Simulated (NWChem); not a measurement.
**C2H4F2 (1,1-difluoroethane): r2SCAN/6-311+G(d,p)**

Wanted: energy and gradient of C2H4F2 (1,1-difluoroethane). The job is set up through an ASE script.

The results are computed with NWChem 7.3.0.

### 1 The structure to begin with

C2H4F2 has 8 atoms, charge 0, and is taken as a singlet. SMILES: `CC(F)F`. Geometry: relaxed at PBE0-D4/def2-TZVP.

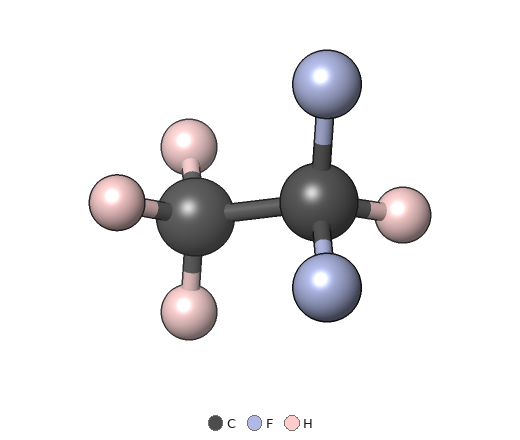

Viewed from a chosen angle; carbon dark grey, fluorine light blue, hydrogen pink.

### 2 Energy and gradient at r2SCAN/6-311+G(d,p)

File calc.xyz:

```xyz
8
C2H4F2 r2SCAN
C      0.003300     0.777600     0.023300
C     -0.052000    -0.718200    -0.008200
F      0.925500    -1.243400     0.779100
F      0.168200    -1.172100    -1.271900
H      0.981400     1.111900    -0.325400
H     -0.157200     1.132800     1.041800
H     -0.771000     1.190600    -0.624000
H     -1.006100    -1.136400     0.329500
```

File run.py:

```python
from ase.io import read
from ase.calculators.nwchem import NWChem

atoms = read('calc.xyz')

calc = NWChem(
    label='calc',
    theory='dft',
    memory='2200 mb',
    basis='6-311+G**',
    basispar='spherical bse',
    dft={'xc': 'r2scan', 'mult': '1', 'grid': 'fine', 'convergence': 'energy 1e-08', 'iterations': '100', 'mulliken': None},
)
atoms.calc = calc

forces = atoms.get_forces()
print(f"energy = {atoms.get_potential_energy():.6f} eV")
print("forces (eV/A):")
for s, f in zip(atoms.symbols, forces):
    print(f"{s:2s} {f[0]:10.5f} {f[1]:10.5f} {f[2]:10.5f}")
print("dipole (e A):", atoms.get_dipole_moment().round(4))
```

Run with:

```bash
$ export ASE_NWCHEM_COMMAND="nwchem PREFIX.nwi > PREFIX.nwo"
$ python run.py
```

Q: Predict the results. Wanted: total energy; dipole moment; HOMO energy; LUMO energy; HOMO–LUMO gap; largest force on an atom.

Answer, from the run:

At r2SCAN/6-311+G**:

```
                quantity          value
            total energy  -278.26665 Eh
           dipole moment         2.35 D
             HOMO energy       -8.38 eV
             LUMO energy        0.65 eV
           HOMO–LUMO gap        9.03 eV
largest force on an atom     0.618 eV/Å
```

**Reading.** The largest force is 0.62 eV/Å: the shape isn't a stationary point for this species at this level. Experiment gives 2.27 D for the dipole moment (NIST CCCBDB), so the computed value is 0.08 D (4 %) too high.

**Sources of the measured values.**

From NIST CCCBDB, for the gas: dipole moment 2.27 D.

The NWChem run behind this (8 atoms in its input) took 47 s (wall time) on one thread of Intel Xeon Platinum 8375C (Ice Lake). The host was shared, so the time is rough.
